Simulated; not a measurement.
# Run report: Al$_{4}$C, geometry relaxation (part 1 of 2)

Al$_{4}$C (slab, 5 atoms in the cell), computed with DFT PBEsol, scalar-relativistic, plane waves, PAW, PAW set soft_1, no spin polarisation.

The structure derives from an entry of the Crystallography Open Database. The input holds or restrains some coordinates. Forces given for the steps count only the free coordinates. Figures and captions count atoms from 1; the log counts them from 0 in places.

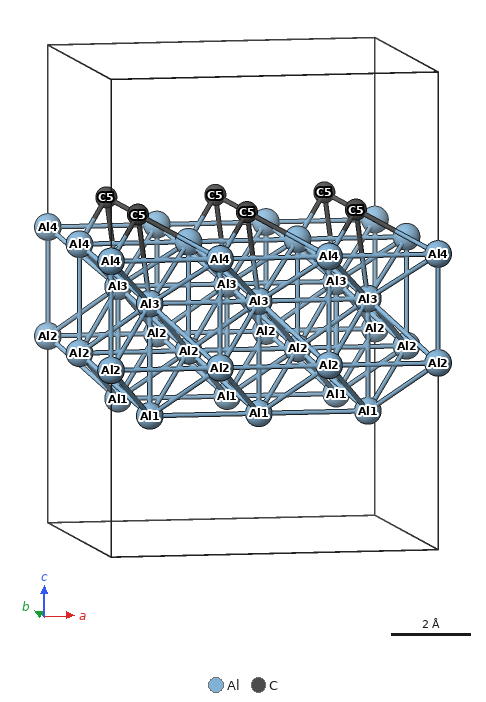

Figure 1. The starting structure (ball-and-stick view of the 3 × 2 repeat of the cell, with the vacuum cut short, seen slightly off an axis; atoms are numbered from 1 in the order of the input). An atom can appear more than once, as a periodic image.

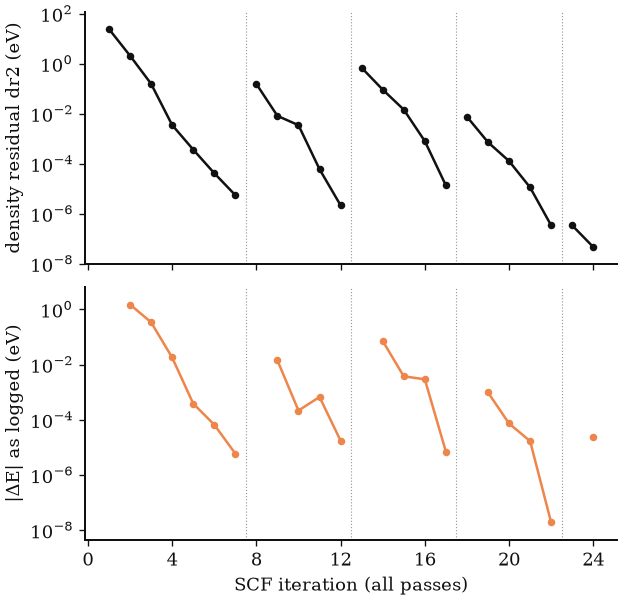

Figure 2. Convergence of the self-consistent field: density residual dr2 and size of the energy change against the SCF iteration. The dotted lines part the SCF passes of the relaxation: geometry steps, rejected trials and re-solves on a re-selected basis. The 5 passes take 2 to 7 iterations each, 24 in all.

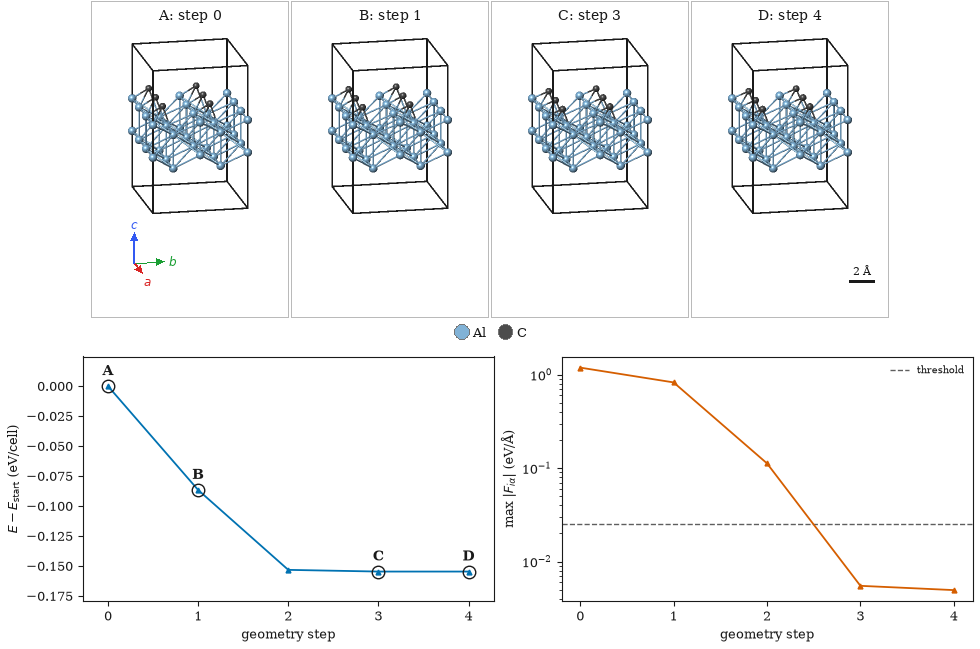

Figure 3. Frames of the restrained relaxation (ball-and-stick view of the 3 × 2 repeat of the cell, with the vacuum cut short, seen slightly off an axis) above the curves, on which the letters mark them (the first geometry is step 0 here and step 1 in the log).

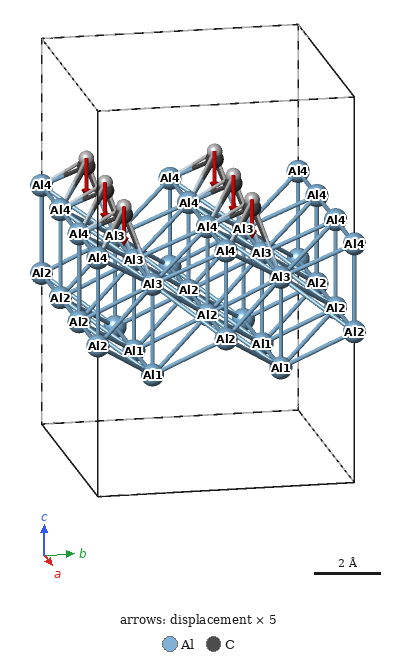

Figure 4. Start (faint) and end (solid) with the displacements as red arrows, magnified 5 times (ball-and-stick view of the 3 × 2 repeat of the cell, with the vacuum cut short, seen slightly off an axis). Over 4 geometry steps the energy falls by 0.155 eV per cell of the calculation. The largest force component goes from 1.2 to 0.0049 eV/Å. C5 moves most: 0.25 Å. Al stays in place. The lattice vectors keep their values. Among the contacts that change: Al3–C5 2.560 → 2.328 Å, Al4–C5 1.857 → 1.727 Å. Among the angles that change: Al3–C5–Al4 76.8° → 85.9°, Al3–C5–Al4 67.5° → 72.9°, Al4–C5–Al4 80.5° → 85.9°. (Atoms are counted from 1 in the order of the input.)

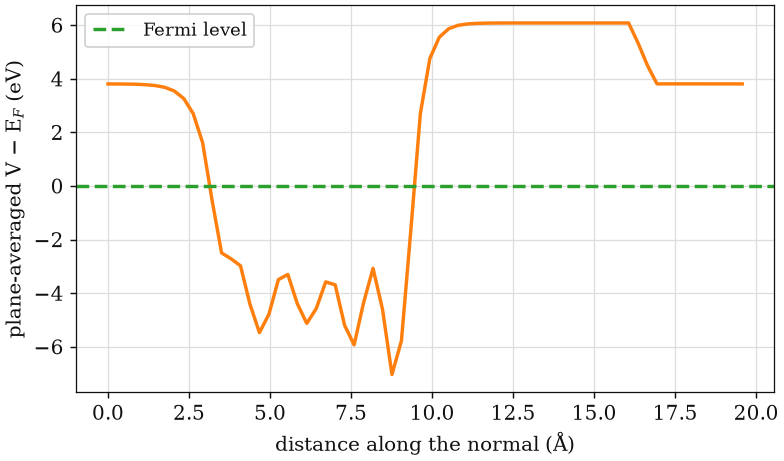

Figure 5. Plane average of the electrostatic potential energy of an electron across the cell, from the Fermi level. The vacuum level lies 6.08 eV above the Fermi level on the upper side and 3.81 eV on the lower.

The input and output of the run follow.

## Input file
```yaml
crystal:
  lattice:
    - [2.8390753325, 0.0, 0.0]
    - [0.0, 4.0150588398, 0.0]
    - [0.0, 0.0, 19.7163007654]
  atoms:
    - { symbol: Al, position: [0.5, 0.5, 0.202877814] }
    - { symbol: Al, position: [0.0, 0.0, 0.2748759887] }
    - { symbol: Al, position: [0.5, 0.5, 0.3489712107] }
    - { symbol: Al, position: [0.0, 0.0, 0.4167262847] }
    - { symbol: C, position: [0.3333333333, 0.3, 0.4699251744] }
basis:
  ecutwfc: 420
kpoints:
  mp_grid: { grid: [9, 7, 1] }
hamiltonian:
  xc: pbesol
  pseudopotentials: { kind: paw, paw: { folder: soft_1 } }
scf:
  occupations: { method: gaussian, width: 0.1 }
output:
  forces: true
  eigenvalues: true
relax:
  adjacent_minimum: "off"
  f_tol: 0.025
  max_steps: 16
  constraints: [{ sites: [0, 1, 2, 3] }, { sites: [4], fix: xy }]
efield:
  axis: 3
  dipole_correction: true
  ramp_width: 0.04
```

Launched with:
```bash
dft run input.yaml --threads 1 --pin off --max-ram 3072MiB --backend cpu --events-out ev --progress --plain --runs-dir out
```

## The program's output
```
Warning: [file] the record states the generating functional pbe (its physics header spells it `PBE`), which answers neither for hamiltonian.xc's functional nor for the pbesol family's — results may be inconsistent (PPs are generated against a specific XC)
Warning: [file] the record states the generating functional pbe (its physics header spells it `PBE`), which answers neither for hamiltonian.xc's functional nor for the pbesol family's — results may be inconsistent (PPs are generated against a specific XC)
Engine: dft, x86_64-unknown-linux-gnu
Pseudopotentials: kind: paw
Pseudopotential: Al, paw, valence charge 3, recommended cutoff 420 eV (normal), [file]
Pseudopotential: C, paw, valence charge 4, recommended cutoff 420 eV (normal), [file]
Functional definition: PBEsol
  exchange = pbesol_x
  correlation = pbesol_c
Crystal: 5 atoms, lattice volume = 224.747 Å³
Basis set: ecut = 420 eV, 4405 PW (Γ), exchange–correlation on 40×54×270 points (8 copies of the dense FFT grid, shifted against one another)
Bands: 13, of which v1, the nominal top of the filled ones, is band 8 counted from 1 (7 counted from 0)
Symmetry: 1 space group operations
Space group: P1 (ITA 1), of the structure as read, at distance tolerance 6.1e-5 Å
k-points: 32 of 63 (time reversal used)
Non-local potential: Al, projectors of the file, l = 0: 2, l = 1: 2, l = 2: 1
Non-local potential: C, projectors of the file, l = 0: 2, l = 1: 2, l = 2: 1
PAW form: soft (Blöchl's): semilocal exchange-correlation on the pseudo side does not see the compensation charge
PAW frozen core: Al, regenerated for the run's functional, and the local potential with it (the file was generated under x = pbe(κ = 0.804, μ = 0.2195149727645171), c = pbe(β = 0.06672455060314922))
PAW frozen core: C, regenerated for the run's functional, and the local potential with it (the file was generated under x = pbe(κ = 0.804, μ = 0.2195149727645171), c = pbe(β = 0.06672455060314922))
PAW one-centre angular grid: Al, 110 points (default); XC on 64 Gauss nodes
PAW one-centre angular grid: C, 110 points (default); XC on 64 Gauss nodes
Initial density: superposition of atomic densities (neutral atoms: chi_scale 0, normalization atom)
Initial wavefunctions: pseudopotential atomic-orbital guess
Functional: x = pbesol(κ = 0.804, μ = 0.12345679012345678), c = pbesol(β = 0.046)
SCF iter   1: F=—  HF=-2341.160973 eV  |F-HF|=—  |Δ(HF+E_count)|=         —  Δρ=4.05e-2  dr2=2.42e1  ethr=3.10e-3  p=-0.000 e·Å  D=-4.81e-8 V/Å  ΔV_dip=0.00 eV  dr2_dipole=9.73e0  V_vac-E_F(+/−)=7.14/7.14 eV  ⟨swp⟩=8.6  Hψ=3443  notcnv=0
efield: sawtooth ramp at fractional position 0.8164 (placed from the atoms, in the widest stretch of the axis that holds none; the zero of the levels goes with the place), width 0.0400; the density the first Hamiltonian is built on has a dipole p = -0.000 e·Å; the dipole correction subtracts the counter field D = -4.81e-8 V/Å, which shifts the + side's vacuum level by +0.00 eV against the − side's; the planar-averaged density in the ramp window peaks in size at 1.1e-7 e/Å³
preconditioner: auto → LDOS  [metal: Δε(μ)=0.012 eV  Ē_g=6.842 eV  σ=0.100 eV  W_gap=0.07  n_scr=20 (ndim 8)  ℏωp=9.9 eV  f_vac=0.507  D(μ)=3.20/eV (n_scr^D=16)  β→1.0]
SCF iter   2: F=—  HF=-2339.664071 eV  |F-HF|=—  |Δ(HF+E_count)|=    1.50e0  Δρ=2.18e-2  dr2=2.08e0  ethr=3.10e-3  p=-0.253 e·Å  D=-2.04e-1 V/Å  ΔV_dip=4.01 eV  dr2_dipole=3.38e-1  V_vac-E_F(+/−)=6.88/2.86 eV  ⟨swp⟩=3.6  Hψ=1228  notcnv=0  defer=19
SCF iter   3: F=—  HF=-2339.322340 eV  |F-HF|=—  |Δ(HF+E_count)|=   3.42e-1  Δρ=4.46e-3  dr2=1.57e-1  ethr=3.10e-3  p=-0.161 e·Å  D=-1.29e-1 V/Å  ΔV_dip=2.55 eV  dr2_dipole=8.80e-3  V_vac-E_F(+/−)=6.62/4.07 eV  ⟨swp⟩=3.6  Hψ=1131  notcnv=0  defer=19
SCF iter   4: F=—  HF=-2339.304194 eV  |F-HF|=—  |Δ(HF+E_count)|=   1.81e-2  Δρ=1.01e-3  dr2=3.51e-3  ethr=9.84e-4  p=-0.160 e·Å  D=-1.28e-1 V/Å  ΔV_dip=2.53 eV  dr2_dipole=5.70e-8  V_vac-E_F(+/−)=6.50/3.97 eV  ⟨swp⟩=2.7  Hψ=752  notcnv=0  defer=16
SCF iter   5: F=—  HF=-2339.304581 eV  |F-HF|=—  |Δ(HF+E_count)|=   3.87e-4  Δρ=3.15e-4  dr2=3.66e-4  ethr=2.19e-5  p=-0.156 e·Å  D=-1.26e-1 V/Å  ΔV_dip=2.48 eV  dr2_dipole=8.55e-6  V_vac-E_F(+/−)=6.42/3.94 eV  ⟨swp⟩=2.2  Hψ=681  notcnv=0  defer=16
SCF iter   6: F=—  HF=-2339.304648 eV  |F-HF|=—  |Δ(HF+E_count)|=   6.64e-5  Δρ=7.81e-5  dr2=4.17e-5  ethr=2.28e-6  p=-0.155 e·Å  D=-1.25e-1 V/Å  ΔV_dip=2.45 eV  dr2_dipole=1.64e-5  V_vac-E_F(+/−)=6.38/3.92 eV  ⟨swp⟩=2.6  Hψ=669  notcnv=0  defer=16
SCF iter   7: F=-2339.304649 eV  HF=-2339.304653 eV  |F-HF|=4.03e-6  |Δ(HF+E_count)|=   5.98e-6  Δρ=3.62e-5  dr2=5.52e-6  ethr=9.77e-8  p=-0.154 e·Å  D=-1.24e-1 V/Å  ΔV_dip=2.44 eV  dr2_dipole=9.44e-7  V_vac-E_F(+/−)=6.36/3.92 eV  ⟨swp⟩=12.6  Hψ=2961  notcnv=0
SCF 1 converged in 7 iterations: F = -2339.304649 eV  dr2 = 5.52e-6
  greatest PAW one-centre occupation: 0.730 electrons in one spin orbital (limit 2), on the C atom at site 4 (counted from 0), in its partial waves of l = 0
relax step   1: F+E_penalty+E_count = -2339.30464946 eV  Δ(F+E_penalty+E_count) = +0.000e0 eV  max|allowed force component| = 1.191e0 eV/Å  Δτ_max = 0.0000 Å  (7 SCF iters, dr2 threshold 1.56e-5 eV, accepted)
Initial density: handed on by an earlier stage of this run
Initial wavefunctions: those handed on with the density
iter 1 solved again at ethr=9.33e-4 eV; its pass at ethr=3.10e-3 eV (dr2=1.49e-1 eV) is discarded
SCF iter   1: F=—  HF=-2339.406266 eV  |F-HF|=—  |Δ(HF+E_count)|=         —  Δρ=4.68e-3  dr2=1.54e-1  ethr=9.33e-4  p=-0.154 e·Å  D=-1.24e-1 V/Å  ΔV_dip=2.44 eV  dr2_dipole=3.78e-2  V_vac-E_F(+/−)=6.40/3.96 eV  ⟨swp⟩=1.0  Hψ=2193  notcnv=0  defer=16
efield: sawtooth ramp at fractional position 0.8164 (handed on by an earlier solve), width 0.0400; the density the first Hamiltonian is built on has a dipole p = -0.154 e·Å; the dipole correction subtracts the counter field D = -1.24e-1 V/Å, which shifts the + side's vacuum level by +2.44 eV against the − side's; the planar-averaged density in the ramp window peaks in size at 8.6e-7 e/Å³
preconditioner: auto → LDOS  [metal: Δε(μ)=0.066 eV  Ē_g=6.494 eV  σ=0.100 eV  W_gap=0.33  n_scr=20 (ndim 8)  ℏωp=9.9 eV  f_vac=0.533  D(μ)=2.71/eV (n_scr^D=8)  β→1.0]
SCF iter   2: F=—  HF=-2339.392085 eV  |F-HF|=—  |Δ(HF+E_count)|=   1.42e-2  Δρ=1.60e-3  dr2=8.14e-3  ethr=9.33e-4  p=-0.151 e·Å  D=-1.22e-1 V/Å  ΔV_dip=2.40 eV  dr2_dipole=1.40e-3  V_vac-E_F(+/−)=6.31/3.91 eV  ⟨swp⟩=2.8  Hψ=709  notcnv=0  defer=16
SCF iter   3: F=—  HF=-2339.391868 eV  |F-HF|=—  |Δ(HF+E_count)|=   2.16e-4  Δρ=8.73e-4  dr2=3.46e-3  ethr=5.09e-5  p=-0.153 e·Å  D=-1.23e-1 V/Å  ΔV_dip=2.43 eV  dr2_dipole=3.57e-4  V_vac-E_F(+/−)=6.32/3.90 eV  ⟨swp⟩=2.1  Hψ=689  notcnv=0  defer=16
SCF iter   4: F=—  HF=-2339.391198 eV  |F-HF|=—  |Δ(HF+E_count)|=   6.70e-4  Δρ=1.31e-4  dr2=6.00e-5  ethr=2.16e-5  p=-0.152 e·Å  D=-1.22e-1 V/Å  ΔV_dip=2.41 eV  dr2_dipole=1.34e-5  V_vac-E_F(+/−)=6.30/3.89 eV  ⟨swp⟩=2.6  Hψ=678  notcnv=0  defer=17
SCF iter   5: F=-2339.391216 eV  HF=-2339.391216 eV  |F-HF|=7.03e-7  |Δ(HF+E_count)|=   1.75e-5  Δρ=2.44e-5  dr2=2.16e-6  ethr=3.75e-7  p=-0.152 e·Å  D=-1.22e-1 V/Å  ΔV_dip=2.41 eV  dr2_dipole=9.12e-9  V_vac-E_F(+/−)=6.29/3.88 eV  ⟨swp⟩=11.1  Hψ=2610  notcnv=0
SCF 2 converged in 5 iterations: F = -2339.391216 eV  dr2 = 2.16e-6
  greatest PAW one-centre occupation: 0.726 electrons in one spin orbital (limit 2), on the C atom at site 4 (counted from 0), in its partial waves of l = 0
```

Timing: the PBEsol relaxation behind this (5 atoms in its input) needed 25 s on one thread of Intel Xeon 6975P-C (Granite Rapids), with a peak memory of 0.47 GiB. The host was shared with other jobs. The program was a development build.
